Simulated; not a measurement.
**AlBSiH (doublet): geometry optimisation**

Aim: relax a generated start of AlBSiH (doublet) and see which bonds hold.

Program: an electronic-structure code, Gaussian basis. Level of theory: UKS PBE0/def2-TZVP. These are calculated values, not measurements.

## (1) Where the work starts

4 atoms, charge 0, spin multiplicity 2.

Atoms are counted from 1 here; the program's logs count them from 0.

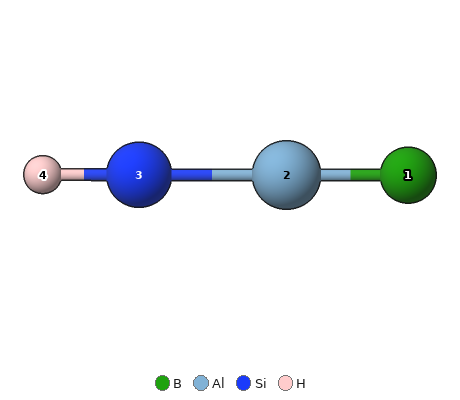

Start geometry, drawn with boron green, aluminium light blue, silicon blue, hydrogen pink; atoms are numbered from 1 in the order of the file.

The start was built by rule and, where that kept it together, relaxed with GFN2-xTB. Sticks and bond lists go by distance. 

## (2) Relaxation

File in.yaml:

```yaml
crystal:
  periodic: [false, false, false]
  atoms:
    - {symbol: B, position_ang: [0.000000, 0.000000, -2.884870]}
    - {symbol: Al, position_ang: [0.000000, 0.000000, -1.028119]}
    - {symbol: Si, position_ang: [0.000000, 0.000000, 1.220882]}
    - {symbol: H, position_ang: [0.000000, 0.000000, 2.692107]}
basis:
  gaussian: {orbitals: def2-TZVP}
magnetization: {spin_polarized: true, initial_magnetization: 1}
hamiltonian: {xc: pbe0}
relax: {f_tol: 0.004, max_steps: 80}
```

Run with:

```sh
dft run in.yaml --threads 1 --pin off --events-out ev --progress --plain --max-ram 2176MiB
```

Log:

```text
Functional definition: PBE0
  name "PBE0"
  cite "Adamo & Barone, J. Chem. Phys. 110, 6158 (1999) doi:10.1063/1.478522"
  cite "Perdew, Burke & Ernzerhof, Phys. Rev. Lett. 77, 3865 (1996) doi:10.1103/PhysRevLett.77.3865"
  parent pbe
  parameter a = 0.25
  parameter kappa = 0.804
  parameter beta = 0.06672455060314922
  exchange = (1 - a)*pbe_x(kappa = kappa, mu = beta*pi^2/3) + a*exact_x
  correlation = pbe_c(beta = beta)
760 factors; their error is unknown
mean field evaluation 1: about -15145.9365 eV, gradient 2.6e1 eV
mean field evaluation 2: about -15093.8909 eV, gradient 6.3e1 eV
mean field evaluation 4: about -15151.3328 eV, gradient 5.9e0 eV
mean field evaluation 8: about -15151.6753 eV, gradient 3.7e-1 eV
mean field evaluation 16: about -15152.2131 eV, gradient 1.3e0 eV
mean field evaluation 32: about -15149.5272 eV, gradient 1.6e1 eV
mean field evaluation 64: about -15151.9510 eV, gradient 1.2e-2 eV
mean field evaluation 96: about -15152.3824 eV, gradient 1.2e0 eV
mean field evaluation 128: about -15152.4333 eV, gradient 4.5e-1 eV
mean field evaluation 160: about -15151.1220 eV, gradient 6.3e0 eV
mean field -15152.96605544 eV, -556.8612314881 hartree, gradient 4.9e-6 eV, S^2 2.320298; 15 other end points of the search recorded, 0 dependent functions left out
the calculation of the forces begins
reference -15152.96608445 eV, -556.8612325542 hartree; 17, 16 occupied and 94, 95 virtual orbitals, 760 factors
relax step   1: F+E_penalty+E_count = -15152.96605544 eV  Δ(F+E_penalty+E_count) = +0.000e0 eV  max|allowed force component| = 1.874e0 eV/Å  Δτ_max = 0.0000 Å  (555 SCF iters, accepted)
these checks for a lower state are left out or cut short: starts, cluster_reference, orbital_swaps, neighbouring_geometries, increment
760 factors; their error is unknown
mean field -15153.02791204 eV, -556.8635046764 hartree, gradient 2.2e-5 eV, S^2 2.303551; 1 other end points of the search recorded, 0 dependent functions left out
the calculation of the forces begins
reference -15153.02794098 eV, -556.8635057398 hartree; 17, 16 occupied and 94, 95 virtual orbitals, 760 factors
relax step   2: F+E_penalty+E_count = -15153.02791204 eV  Δ(F+E_penalty+E_count) = -6.186e-2 eV  max|allowed force component| = 7.662e-1 eV/Å  Δτ_max = 0.0354 Å  (96 SCF iters, accepted)
these checks for a lower state are left out or cut short: starts, cluster_reference, orbital_swaps, neighbouring_geometries, increment
760 factors; their error is unknown
mean field evaluation 192: about -15152.9952 eV, gradient 7.0e-3 eV
mean field -15153.04130059 eV, -556.8639966965 hartree, gradient 1.3e-5 eV, S^2 2.287804; 1 other end points of the search recorded, 0 dependent functions left out
the calculation of the forces begins
reference -15153.04132947 eV, -556.8639977577 hartree; 17, 16 occupied and 94, 95 virtual orbitals, 760 factors
relax step   3: F+E_penalty+E_count = -15153.04130059 eV  Δ(F+E_penalty+E_count) = -1.339e-2 eV  max|allowed force component| = 5.088e-2 eV/Å  Δτ_max = 0.0234 Å  (102 SCF iters, accepted)
these checks for a lower state are left out or cut short: starts, cluster_reference, orbital_swaps, neighbouring_geometries, increment
760 factors; their error is unknown
mean field -15153.04136639 eV, -556.8639991146 hartree, gradient 5.0e-5 eV, S^2 2.286579; 1 other end points of the search recorded, 0 dependent functions left out
the calculation of the forces begins
reference -15153.04139526 eV, -556.8640001756 hartree; 17, 16 occupied and 94, 95 virtual orbitals, 760 factors
relax step   4: F+E_penalty+E_count = -15153.04136639 eV  Δ(F+E_penalty+E_count) = -6.580e-5 eV  max|allowed force component| = 2.602e-3 eV/Å  Δτ_max = 0.0016 Å  (78 SCF iters, accepted)
760 factors; their error is unknown
mean field evaluation 224: about -15151.2505 eV, gradient 8.4e0 eV
mean field evaluation 256: about -15153.0414 eV, gradient 1.8e-5 eV
mean field evaluation 288: about -15152.3305 eV, gradient 4.2e-3 eV
mean field evaluation 320: about -15151.9913 eV, gradient 1.6e-5 eV
mean field evaluation 352: about -15152.4901 eV, gradient 1.5e-1 eV
mean field evaluation 384: about -15153.0052 eV, gradient 1.2e0 eV
mean field -15153.04136639 eV, -556.8639991146 hartree, gradient 5.0e-5 eV, S^2 2.286579; 20 other end points of the search recorded, 0 dependent functions left out
the calculation of the forces begins
reference -15153.04139526 eV, -556.8640001756 hartree; 17, 16 occupied and 94, 95 virtual orbitals, 760 factors
Total energy: -15153.04139526 eV, -556.8640001756 hartree
Atom 0 at    -0.000000     0.000000    -2.945342 Å, force     0.000000    -0.000000    -0.000383 eV/Å
Atom 1 at     0.000000    -0.000000    -0.999950 Å, force    -0.000000     0.000000     0.000524 eV/Å
Atom 2 at     0.000000    -0.000000     1.233835 Å, force    -0.000000     0.000000     0.002461 eV/Å
Atom 3 at    -0.000000     0.000000     2.711457 Å, force     0.000000    -0.000000    -0.002602 eV/Å
Dipole moment:    -0.000000     0.000000     0.441265 e Å
```

It took 2.2 min on 1 thread of Arm Neoverse V1, shared host; peak memory 0.31 GiB.

Step by step:

```csv
step,energy from step 1 (eV),largest force component (eV/Å)
1,0.0000,1.8738
2,-0.0619,0.7662
3,-0.0752,0.0509
4,-0.0753,0.0026
```

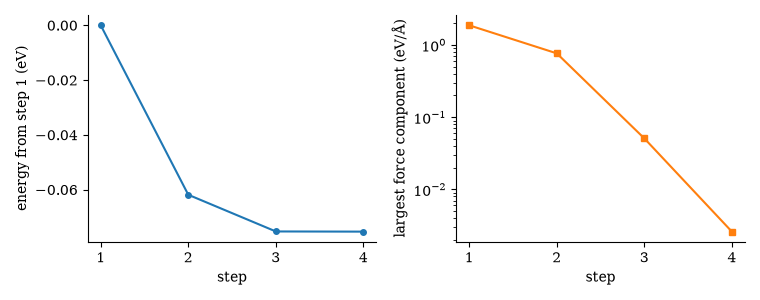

Energy and force, step by step.

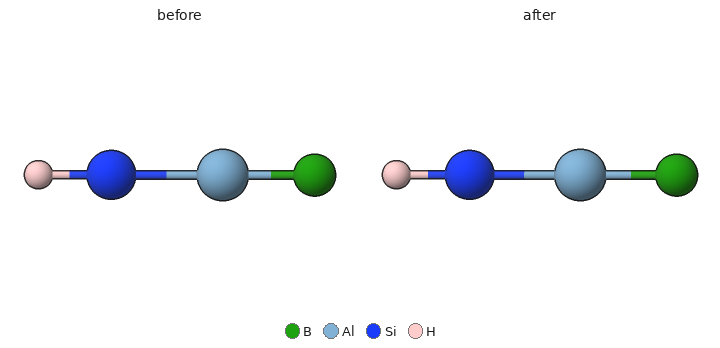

Before and after, at one scale.

Close pairs (by a distance rule), those that changed most:

```csv
bond,before (Å),after (Å),change (Å)
B1–Al2,1.857,1.945,+0.089
Al2–Si3,2.249,2.234,-0.015
Si3–H4,1.471,1.478,+0.006
```

Mulliken charges at the end point, from the report:

```csv
atom,value (e)
B1,-0.01
Al2,0.07
Si3,-0.13
H4,0.07
```

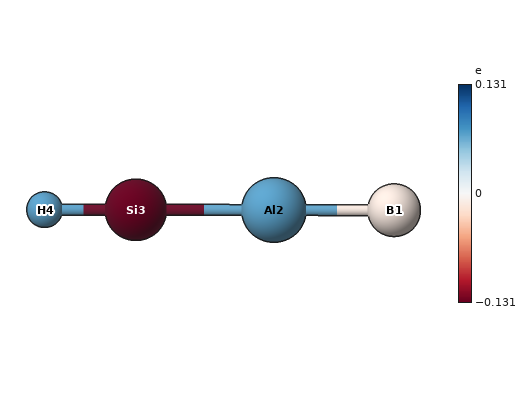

Mulliken charges at the end point, from the report, as colours on the atoms.

At the end: Bond lengths: B1–Al2 1.945 Å, Al2–Si3 2.234 Å, Si3–H4 1.478 Å. Angles: B1–Al2–Si3 180.0°, Al2–Si3–H4 180.0°.

## (3) Results

```
                  quantity           value
                     steps               4
             energy gained        0.075 eV
shift from the start (rms)         0.035 Å
              total energy  -15153.0414 eV
             dipole moment          2.12 D
                      ⟨S²⟩           2.287
```

The bonds of the start are those of the end. B1–Al2 went from 1.857 to 1.945 Å. The determinant is spin-contaminated (excess 1.54). No vibrations were run, so this is a stationary point, not a proven minimum, and this spin need not be the ground state's.
